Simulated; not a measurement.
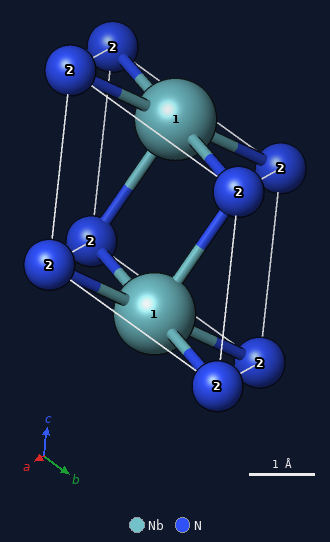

**Figure 1.** The input geometry (ball-and-stick view of the reduced cell, seen slightly off an axis; atoms are numbered from 1 in the order of the input).

## Single-point calculation of NbN

NbN (I4/mmm, 2 atoms in the cell), computed with DFT PBE, scalar-relativistic, plane waves, PAW, no spin polarisation.

The structure derives from an entry of the Crystallography Open Database. Figures and captions count atoms from 1; the log counts them from 0 in places.

What the program printed:
```
Engine: dft, x86_64-unknown-linux-gnu
Pseudopotentials: kind: paw
Pseudopotential: Nb, paw, valence charge 13, recommended cutoff 420 eV (normal), Nb.paw
Pseudopotential: N, paw, valence charge 5, recommended cutoff 420 eV (normal), N.paw
Functional definition: PBE
  parameter kappa = 0.804
  parameter beta = 0.06672455060314922
  exchange = pbe_x(kappa = kappa, mu = beta*pi^2/3)
  correlation = pbe_c(beta = beta)
Crystal: 2 atoms, lattice volume = 24.202 Å³
Basis set: ecut = 520 eV, 625 PW (Γ), exchange–correlation on 50×50×48 points (8 copies of the dense FFT grid, shifted against one another)
Bands: 13, of which v1, the nominal top of the filled ones, is band 9 counted from 1 (8 counted from 0)
Symmetry: 16 space group operations
Space group: I4/mmm (ITA 139), of the structure as read, at distance tolerance 2.9e-5 Å
k-points: 641 of 8000
Non-local potential: Nb, projectors of the file, l = 0: 3, l = 1: 2, l = 2: 2, l = 3: 1
Non-local potential: N, projectors of the file, l = 0: 2, l = 1: 2, l = 2: 1
PAW form: soft (Blöchl's): semilocal exchange-correlation on the pseudo side does not see the compensation charge
PAW one-centre angular grid: Nb, 590 points (default); XC on 64 Gauss nodes
PAW one-centre angular grid: N, 110 points (default); XC on 64 Gauss nodes
Initial density: superposition of atomic densities (neutral atoms: chi_scale 0, normalization atom), corrected by the library's trained network
Initial wavefunctions: pseudopotential atomic-orbital guess
Functional: x = pbe(κ = 0.804, μ = 0.2195149727645171), c = pbe(β = 0.06672455060314922)
SCF iter   1: F=—  HF=-4937.970228 eV  |F-HF|=—  |Δ(HF+E_count)|=         —  Δρ=2.88e-3  dr2=1.33e-3  ethr=1.77e-3  ⟨swp⟩=5.2  Hψ=98322  notcnv=0  defer=12
automatic band count: the SCF goes on with 17 bands, as 13 were too few: the levels above may hold too much charge
preconditioner: auto → none  [metal: Δε(μ)=0.016 eV  Ē_g=13.533 eV  σ=0.150 eV  W_gap=0.06  n_scr=8 (ndim 8)  ℏωp=23.9 eV  f_vac=0.000  D(μ)=1.12/eV (n_scr^D=14)  sad-step TF]
SCF iter   2: F=—  HF=-4937.969985 eV  |F-HF|=—  |Δ(HF+E_count)|=   2.43e-4  Δρ=1.81e-3  dr2=6.56e-4  ethr=7.41e-6  ⟨swp⟩=1.7  Hψ=17358  notcnv=0  defer=12
SCF iter   3: F=—  HF=-4937.969954 eV  |F-HF|=—  |Δ(HF+E_count)|=   3.12e-5  Δρ=3.21e-4  dr2=1.52e-5  ethr=3.65e-6  ⟨swp⟩=1.7  Hψ=10585  notcnv=0  defer=12
SCF iter   4: F=—  HF=-4937.969952 eV  |F-HF|=—  |Δ(HF+E_count)|=   1.53e-6  Δρ=8.05e-5  dr2=6.97e-7  ethr=8.42e-8  ⟨swp⟩=2.0  Hψ=14740  notcnv=0  defer=12
iter 5 did not close the SCF: its close was put off for the readings that it lacked (scf_convergence_deferred on its scf_iter line)
SCF iter   5: F=-4937.969953 eV  HF=-4937.969953 eV  |F-HF|=5.01e-8  |Δ(HF+E_count)|=   1.54e-7  Δρ=1.78e-5  dr2=6.06e-8  ethr=3.87e-9  ⟨swp⟩=2.1  Hψ=14971  notcnv=0  defer=12
SCF iter   6: F=-4937.969953 eV  HF=-4937.969953 eV  |F-HF|=9.62e-10  |Δ(HF+E_count)|=   1.73e-8  Δρ=3.32e-6  dr2=1.35e-9  ethr=3.37e-10  ⟨swp⟩=8.0  Hψ=63925  notcnv=0
SCF 1 converged in 6 iterations: F = -4937.969953 eV  dr2 = 1.35e-9
  greatest PAW one-centre occupation: 0.998 electrons in one spin orbital (limit 2), on the Nb atom at site 0 (counted from 0), in its partial waves of l = 0
```

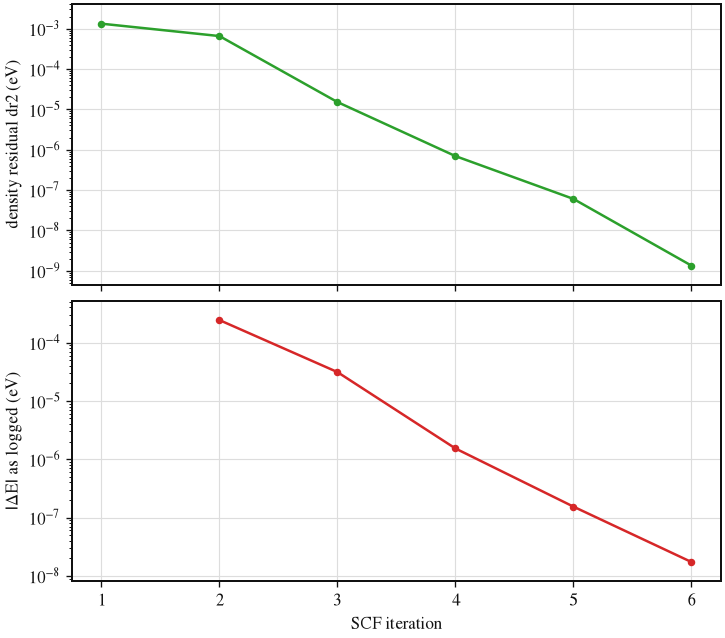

**Figure 2.** Convergence of the self-consistent field: density residual dr2 and size of the energy change against the SCF iteration. The residual falls at every step.

```
SCF converged after 6 iterations
Free energy (F): -4937.969953 eV
Harris-Foulkes:  -4937.969953 eV  (|F-HF|=9.62e-10)
Internal energy: -4937.957318 eV  (E = F + TS)
E sigma→0 (E₀):  -4937.963635 eV
Entropy (-TS):   -0.012635 eV (-6.317 meV/atom)
Fermi energy:    17.708813 eV
--- Per-component energies (eV) ---
  E_band       = -56.403081
  E_kinetic    = 519.133449
  E_local      = -814.134847  (includes V_loc(G=0)·N_el)
  E_nonlocal   = 163.545629
  E_hartree    = 243.766567
  E_xc         = -234.307934
  E_vxc        = -287.675534  (∫ρ·V_xc dr)
  E_paw        = -3199.417210  (= ΣΔE_a)
  E_vpaw       = -124.804141  (= ΣTr[D̂ρ^β])
  E_aug_tail   = 0.000015  (compensation charges beyond the density's cutoff)
  E_ewald      = -1616.542985
  E_smearing   = -0.012635  (= −TS)
  E_closure    = 0.000000  (closes the sum)
  Σ components = -4937.969953   (vs F -4937.969953, Δ=0.00e0)
--- Forces (eV/Å), atoms counted from 1 ---
  atom   1  Nb     0.00000000    -0.00000000     0.00000000
  atom   2  N      0.00000000     0.00000000     0.00000000
  max |Σ_I F_I| component: 4.50e-29 eV/Å
--- Stress (GPa, compression-positive) ---
      -24.570000       0.000000      -0.000000
        0.000000     -24.570000      -0.000000
       -0.000000      -0.000000     -30.864070
  P = ⅓ Tr σ = -26.6680 GPa (-266.680 kbar)
--- Band table (eV; the first three rows and the last of 641) ---
  k-point 0: bands = ["-38.7461", "-14.5180", "-14.5076", "-14.5076", "0.9816", "14.7365", "14.8008", "14.8008", "15.8743", "16.1288", "16.1288", "17.3945", "17.7154", "19.9416", "27.1813", "38.0832", "38.0832"]
  k-point 1: bands = ["-38.7443", "-14.5293", "-14.5149", "-14.5088", "1.0235", "14.4730", "14.5541", "14.5953", "15.9981", "16.2045", "16.2509", "17.6179", "17.9447", "20.0994", "27.3162", "37.5797", "37.8495"]
  k-point 2: bands = ["-38.7390", "-14.5763", "-14.5217", "-14.5122", "1.1461", "13.8482", "14.0831", "14.1369", "16.2305", "16.3832", "16.4808", "18.1761", "18.5187", "20.5255", "27.6934", "36.4836", "37.1709"]
  k-point 640: bands = ["-38.6538", "-15.0520", "-14.7025", "-14.7025", "1.7300", "12.1276", "13.5068", "14.1181", "14.1181", "18.9956", "19.9332", "19.9332", "20.5781", "25.7784", "26.3460", "32.6562", "32.6562"]
```

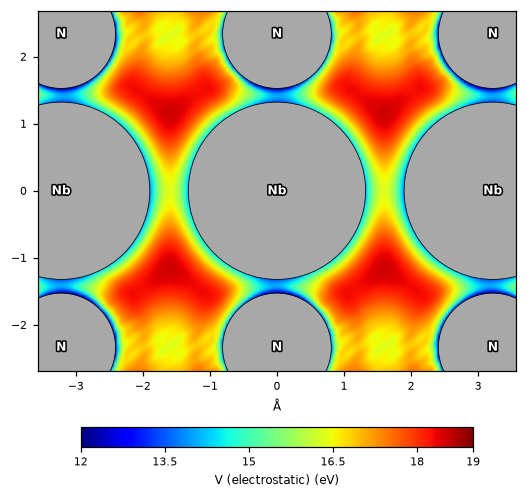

**Figure 3.** Electrostatic potential energy of an electron on the (100) plane of the conventional cell. Grey discs, where drawn, cover atomic cores. The plane passes through Nb and N nuclei. Outside the cores the potential energy rises away from the atoms and is highest about 2.0 Å from the nearest atoms; outside the discs it spans about 6 eV, and its zero is arbitrary. In a PAW calculation such maps are meaningful between the atoms, not at the nuclei.

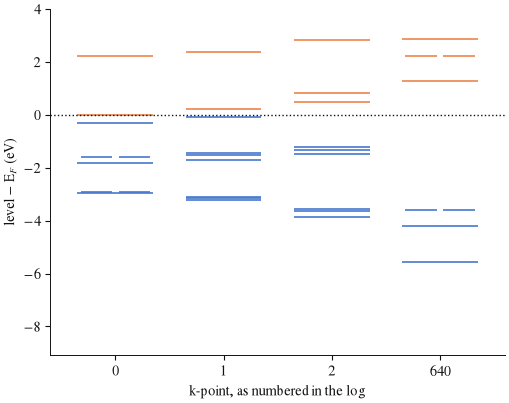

**Figure 4.** Kohn–Sham levels near the Fermi level (dotted) at the few k-points that the log prints; levels within 0.02 eV of each other stand side by side. The system is metallic on the full mesh.

The run was set up as follows.

Input:
```yaml
crystal:
  lattice:
    - [0.0, 2.2754615984, 2.3371266077]
    - [2.2754615984, 0.0, 2.3371266077]
    - [2.2754615984, 2.2754615984, 0.0]
  atoms:
    - { symbol: Nb, position: [0.5, 0.5, 0.5] }
    - { symbol: "N", position: [0.0, 0.0, 0.0] }
basis:
  ecutwfc: 520.0
kpoints:
  mp_grid: { grid: [20, 20, 20] }
hamiltonian:
  xc: pbe
scf:
  occupations: { method: gaussian, width: 0.15 }
output:
  forces: true
  stress: true
  eigenvalues: true
  write_density: true
  write_potential: true
  elf: true
  volumetric_format: npy
```

Launched with:
```bash
dft run input.yaml --threads 1 --pin off --max-ram 2048MiB --backend cpu --events-out ev --progress --plain --runs-dir out
```

Results in brief:

- outcome: converged
- space group (tolerance 0.01 Å): I4/mmm (139)
- electrons treated: 18
- free energy: −4937.9700 eV
- Fermi energy: 17.709 eV
- gap on the k-point mesh: none (metallic)
- pressure: −26.67 GPa
- largest force (length of the vector): under 0.001 eV/Å
- hardware: 1 thread of AMD EPYC (Zen 5), 64 GiB of memory available, shared host
- wall time: 8.6 s
- peak memory: 0.62 GiB

The cell is under a tension of 27 GPa at this level, so it is not at its equilibrium volume.
